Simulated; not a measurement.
## Run report: C3H10BClO, molecular dynamics (part 1 of 2)

- system: C3H10BClO
- method: RKS PBE-d3bj/def2-SVP

The geometry comes from this level: PBE0-D4/def2-TZVP. Figures and captions count atoms from 1; the log counts them from 0 in places.

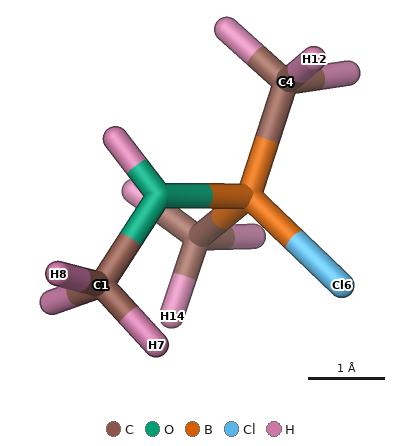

*The starting structure (stick view, seen at a tilt; atoms are numbered from 1 in the order of the input).*

**Input**
```yaml
crystal:
  periodic: [false, false, false]
  atoms:
    - {symbol: C, position_ang: [-0.347157, 2.048821, -0.413153]}
    - {symbol: O, position_ang: [-0.367039, 0.685314, -0.858923]}
    - {symbol: B, position_ang: [0.502761, -0.494103, -0.009337]}
    - {symbol: C, position_ang: [0.108746, -1.817051, -0.797388]}
    - {symbol: C, position_ang: [0.075734, -0.376396, 1.519262]}
    - {symbol: Cl, position_ang: [2.248344, 0.051712, -0.308374]}
    - {symbol: H, position_ang: [0.702727, 2.306181, -0.298464]}
    - {symbol: H, position_ang: [-0.807293, 2.672045, -1.179220]}
    - {symbol: H, position_ang: [-0.866121, 2.152505, 0.540089]}
    - {symbol: H, position_ang: [-1.271843, 0.366960, -0.954067]}
    - {symbol: H, position_ang: [-0.957910, -2.062630, -0.707693]}
    - {symbol: H, position_ang: [0.363519, -1.769812, -1.859514]}
    - {symbol: H, position_ang: [0.652521, -2.665842, -0.373876]}
    - {symbol: H, position_ang: [0.345785, 0.575875, 1.984354]}
    - {symbol: H, position_ang: [0.592449, -1.154480, 2.088665]}
    - {symbol: H, position_ang: [-0.998223, -0.541799, 1.671836]}
basis:
  gaussian: {orbitals: def2-SVP}
hamiltonian: {xc: {name: PBE}, dispersion: d3bj}
md: {timestep: 1 fs, n_steps: 20, ensemble: nvt_langevin, temperature: 300, initial_velocities: maxwell_boltzmann, friction: 0.01, seed: 828}
```

Machine: 4 threads of Intel Xeon, 31 GiB of memory available, shared host.

Command:
```bash
dft run in.yaml --threads 4 --pin off --events-out ev --progress --plain --max-ram 11315MiB
```

**The program's output**
```
Functional definition: PBE
  name "PBE"
  cite "Perdew, Burke & Ernzerhof, Phys. Rev. Lett. 77, 3865 (1996) doi:10.1103/PhysRevLett.77.3865"
  parent pbe
  parameter kappa = 0.804
  parameter beta = 0.06672455060314922
  exchange = pbe_x(kappa = kappa, mu = beta*pi^2/3)
  correlation = pbe_c(beta = beta)
1546 factors; their error is unknown
mean field evaluation 1: about -18484.1985 eV, gradient 8.1e1 eV
mean field evaluation 2: about -18464.1251 eV, gradient 1.1e2 eV
mean field evaluation 4: about -18499.9114 eV, gradient 8.7e0 eV
mean field evaluation 8: about -18500.0171 eV, gradient 2.2e-1 eV
mean field evaluation 16: about -18500.0172 eV, gradient 4.2e-5 eV
mean field -18500.01718728 eV, -679.8630918706 hartree, gradient 4.2e-5 eV, S^2 0.000000; 0 other end points of the search recorded, 0 dependent functions left out
the calculation of the forces begins
reference -18500.01722372 eV, -679.8630932096 hartree; 29, 29 occupied and 109, 109 virtual orbitals, 1546 factors
md step     0: t =     0.00 fs  T =   281.2 K  F+E_penalty+E_count = -18500.39315575 eV  E_kin = 0.581670 eV  (28 SCF iters)
these checks for a lower state are left out or cut short: starts, cluster_reference, orbital_swaps, neighbouring_geometries, increment
1546 factors; their error is unknown
mean field -18499.97072272 eV, -679.8613843293 hartree, gradient 2.1e-5 eV, S^2 0.000000; 0 other end points of the search recorded, 0 dependent functions left out
[... from here on the field's lines of each further geometry are left out, up to the last ...]
md step     1: t =     1.00 fs  T =   252.1 K  F+E_penalty+E_count = -18500.34772991 eV  E_kin = 0.521441 eV  (30 SCF iters, 3 dispersion substeps)
md step     2: t =     2.00 fs  T =   207.6 K  F+E_penalty+E_count = -18500.28068574 eV  E_kin = 0.429391 eV  (30 SCF iters, 3 dispersion substeps)
md step     3: t =     3.00 fs  T =   207.9 K  F+E_penalty+E_count = -18500.25464806 eV  E_kin = 0.429967 eV  (30 SCF iters, 3 dispersion substeps)
md step     4: t =     4.00 fs  T =   217.8 K  F+E_penalty+E_count = -18500.25864351 eV  E_kin = 0.450442 eV  (29 SCF iters, 3 dispersion substeps)
md step     5: t =     5.00 fs  T =   237.1 K  F+E_penalty+E_count = -18500.25202572 eV  E_kin = 0.490271 eV  (30 SCF iters, 3 dispersion substeps)
md step     6: t =     6.00 fs  T =   198.5 K  F+E_penalty+E_count = -18500.20149241 eV  E_kin = 0.410499 eV  (30 SCF iters, 3 dispersion substeps)
md step     7: t =     7.00 fs  T =   168.1 K  F+E_penalty+E_count = -18500.12779331 eV  E_kin = 0.347604 eV  (30 SCF iters, 3 dispersion substeps)
md step     8: t =     8.00 fs  T =   163.4 K  F+E_penalty+E_count = -18500.11223240 eV  E_kin = 0.337915 eV  (30 SCF iters, 3 dispersion substeps)
md step     9: t =     9.00 fs  T =   182.6 K  F+E_penalty+E_count = -18500.17016827 eV  E_kin = 0.377592 eV  (30 SCF iters, 3 dispersion substeps)
md step    10: t =    10.00 fs  T =   214.6 K  F+E_penalty+E_count = -18500.21464195 eV  E_kin = 0.443825 eV  (30 SCF iters, 3 dispersion substeps)
md step    11: t =    11.00 fs  T =   204.6 K  F+E_penalty+E_count = -18500.20088447 eV  E_kin = 0.423111 eV  (30 SCF iters, 3 dispersion substeps)
md step    12: t =    12.00 fs  T =   197.1 K  F+E_penalty+E_count = -18500.15631109 eV  E_kin = 0.407703 eV  (29 SCF iters, 3 dispersion substeps)
md step    13: t =    13.00 fs  T =   174.8 K  F+E_penalty+E_count = -18500.13749767 eV  E_kin = 0.361467 eV  (29 SCF iters, 3 dispersion substeps)
md step    14: t =    14.00 fs  T =   179.8 K  F+E_penalty+E_count = -18500.17541564 eV  E_kin = 0.371795 eV  (29 SCF iters, 3 dispersion substeps)
md step    15: t =    15.00 fs  T =   183.3 K  F+E_penalty+E_count = -18500.19260524 eV  E_kin = 0.379174 eV  (30 SCF iters, 3 dispersion substeps)
md step    16: t =    16.00 fs  T =   172.1 K  F+E_penalty+E_count = -18500.14948859 eV  E_kin = 0.355954 eV  (30 SCF iters, 3 dispersion substeps)
md step    17: t =    17.00 fs  T =   138.7 K  F+E_penalty+E_count = -18500.09761033 eV  E_kin = 0.286942 eV  (30 SCF iters, 3 dispersion substeps)
md step    18: t =    18.00 fs  T =   108.0 K  F+E_penalty+E_count = -18500.06076026 eV  E_kin = 0.223262 eV  (31 SCF iters, 3 dispersion substeps)
md step    19: t =    19.00 fs  T =   101.7 K  F+E_penalty+E_count = -18500.04415843 eV  E_kin = 0.210328 eV  (30 SCF iters, 3 dispersion substeps)
the calculation of the forces begins
reference -18499.68056963 eV, -679.8507213999 hartree; 29, 29 occupied and 109, 109 virtual orbitals, 1546 factors
1546 factors; their error is unknown
mean field evaluation 192: about -18499.6805 eV, gradient 2.6e-2 eV
mean field -18499.68053314 eV, -679.8507200590 hartree, gradient 2.3e-5 eV, S^2 0.000000; 1 other end points of the search recorded, 0 dependent functions left out
the calculation of the forces begins
reference -18499.68056963 eV, -679.8507213999 hartree; 29, 29 occupied and 109, 109 virtual orbitals, 1546 factors
md step    20: t =    20.00 fs  T =   126.2 K  F+E_penalty+E_count = -18500.05703188 eV  E_kin = 0.261096 eV  (31 SCF iters, 3 dispersion substeps)
```

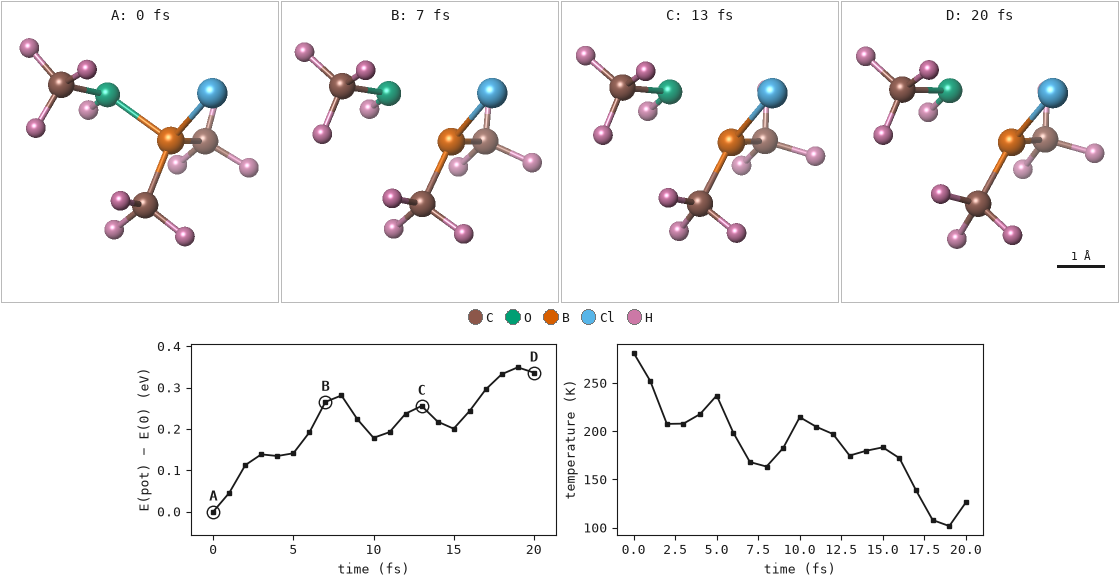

*Frames of the molecular dynamics (ball-and-stick, seen at a tilt) above the curves, on which the letters mark them.*

The trajectory kept here has 21 frames over 20 fs. The temperature starts at 281 K, ranges from 102 to 281 K and averages 164 K over the second half. The potential energy ends 0.336 eV above its first value. After an unweighted best fit of the last frame on the first, the root-mean-square displacement is 0.22 Å, and H15 has moved furthest (0.44 Å).

```
Total energy: -18500.05706837 eV, -679.8645574734 hartree
Atom 0 at    -0.353298     1.984587    -0.299843 Å, force     0.751866     0.140620    -1.685248 eV/Å
Atom 1 at    -0.330974     0.657076    -0.939928 Å, force    -1.783054     0.381841     1.317493 eV/Å
Atom 2 at     0.544506    -0.512365     0.037747 Å, force    -0.417472    -0.450319    -0.679976 eV/Å
Atom 3 at     0.127533    -1.817365    -0.835866 Å, force    -0.669823    -0.071695     0.409703 eV/Å
Atom 4 at     0.057004    -0.243343     1.544665 Å, force    -0.413652    -0.187454     1.437508 eV/Å
Atom 5 at     2.259837     0.042426    -0.343048 Å, force     0.316142     0.072928     0.180763 eV/Å
Atom 6 at     0.719765     2.262766    -0.295354 Å, force    -0.145783     0.183088     0.081947 eV/Å
Atom 7 at    -0.923910     2.641901    -0.980810 Å, force     0.008326     0.181471     0.087827 eV/Å
Atom 8 at    -0.737814     2.003504     0.716642 Å, force    -0.395382    -0.201653     0.382513 eV/Å
Atom 9 at    -1.285890     0.336085    -0.879263 Å, force     1.175222     0.099519    -0.279606 eV/Å
Atom 10 at    -0.910085    -2.228651    -0.641216 Å, force     0.453083     0.361465    -0.048899 eV/Å
Atom 11 at     0.209164    -1.605233    -1.918030 Å, force    -0.076350     0.197546    -0.147696 eV/Å
Atom 12 at     0.791162    -2.677581    -0.709620 Å, force     0.427785    -0.344422     0.373670 eV/Å
Atom 13 at     0.060277     0.853735     1.862287 Å, force     0.101143    -1.040343    -0.204181 eV/Å
Atom 14 at     0.734464    -0.734864     2.300435 Å, force    -0.008130     0.189673    -0.534137 eV/Å
Atom 15 at    -0.954169    -0.681485     1.869762 Å, force     0.676078     0.487735    -0.691682 eV/Å
Dipole moment:    -0.836412     0.482303    -0.015776 e Å
```

**Trajectory as extended XYZ (Å, eV, eV/Å), 13 of the 21 frames kept, from step=0 to step=20**
```
16
Properties=species:S:1:pos:R:3:forces:R:3 step=0 time_fs=0.0 energy=-18500.39316 temperature=281.2
C    -0.3472    2.0488   -0.4132   -0.1330  -0.2739  -0.1099
O    -0.3670    0.6853   -0.8589    0.5495   0.1155  -0.1686
B     0.5028   -0.4941   -0.0093    0.1223  -0.0370   0.0285
C     0.1087   -1.8171   -0.7974   -0.0029   0.2688   0.1117
C     0.0757   -0.3764    1.5193   -0.0072   0.0070  -0.2981
Cl    2.2483    0.0517   -0.3084    0.2362   0.1091  -0.0515
H     0.7027    2.3062   -0.2985    0.5963   0.1218   0.0686
H    -0.8073    2.6720   -1.1792   -0.2327   0.3711  -0.3961
H    -0.8661    2.1525    0.5401   -0.2564   0.1151   0.5315
H    -1.2718    0.3670   -0.9541   -0.6406  -0.2575  -0.0563
H    -0.9579   -2.0626   -0.7077   -0.5054  -0.1377   0.0390
H     0.3635   -1.7698   -1.8595    0.1305   0.0158  -0.5245
H     0.6525   -2.6658   -0.3739    0.2638  -0.4140   0.2165
H     0.3458    0.5759    1.9844    0.1404   0.4622   0.2379
H     0.5924   -1.1545    2.0887    0.2499  -0.3825   0.2769
H    -0.9982   -0.5418    1.6718   -0.5106  -0.0837   0.0945
16
Properties=species:S:1:pos:R:3:forces:R:3 step=2 time_fs=2.0 energy=-18500.28069 temperature=207.6
C    -0.3449    2.0381   -0.4029    0.0979  -0.3506   0.5583
O    -0.3576    0.6856   -0.8620   -1.4140  -0.7754  -0.7252
B     0.4995   -0.5026   -0.0077    0.1693   0.2220   0.1611
C     0.1041   -1.8219   -0.8002    1.3474   0.1095  -0.4582
C     0.0707   -0.3588    1.5214    1.1291  -0.1461  -0.6760
Cl    2.2462    0.0510   -0.3119    0.2203   0.0547  -0.0513
H     0.7070    2.3245   -0.2899    0.2931  -0.0349   0.0569
H    -0.8266    2.6774   -1.1252   -0.4420   0.5496  -0.7261
H    -0.8636    2.0769    0.5590   -0.1176   0.3339   0.4824
H    -1.3097    0.3513   -0.9623    1.4093   0.4809   0.1582
H    -0.9438   -2.0738   -0.6998   -0.9769  -0.3300   0.0239
H     0.3692   -1.6850   -1.8891   -0.1659  -0.3567   0.5382
H     0.7017   -2.6732   -0.3739   -0.2744   0.2735  -0.3292
H     0.3088    0.6020    1.9704    0.2318   0.6412   0.3052
H     0.6321   -1.1190    2.0783    0.0938  -0.2933   0.3258
H    -0.9715   -0.5427    1.6474   -1.6013  -0.3783   0.3561
16
Properties=species:S:1:pos:R:3:forces:R:3 step=3 time_fs=3.0 energy=-18500.25465 temperature=207.9
C    -0.3444    2.0330   -0.3976    0.0801  -0.0760   0.7525
O    -0.3536    0.6847   -0.8640   -1.6837  -0.8875  -0.8630
B     0.4987   -0.5071   -0.0070    0.1898   0.3398   0.2311
C     0.1023   -1.8237   -0.8015    1.4446   0.0101  -0.6080
C     0.0693   -0.3502    1.5220    0.9339  -0.1848  -0.5093
Cl    2.2454    0.0505   -0.3136    0.2188   0.0253  -0.0496
H     0.7137    2.3352   -0.2820   -0.0292  -0.1724   0.0172
H    -0.8386    2.6885   -1.1097   -0.3223   0.3301  -0.5267
H    -0.8640    2.0439    0.5752    0.0409   0.4252   0.2196
H    -1.3144    0.3467   -0.9626    1.7039   0.5967   0.1793
H    -0.9506   -2.0823   -0.6971   -0.7139  -0.3011  -0.0186
H     0.3706   -1.6467   -1.8981   -0.2752  -0.5331   0.8590
H     0.7243   -2.6759   -0.3804   -0.4974   0.4976  -0.4970
H     0.2943    0.6230    1.9682    0.1674   0.4126   0.1950
H     0.6493   -1.1033    2.0825   -0.0646  -0.1490   0.2514
H    -0.9818   -0.5491    1.6372   -1.1929  -0.3334   0.3673
```

Timing: the run behind this (16 atoms in its input) needed 19 s (wall time) on 4 threads of Intel Xeon 6975P-C. The machine was shared with other jobs. The program was a development build.
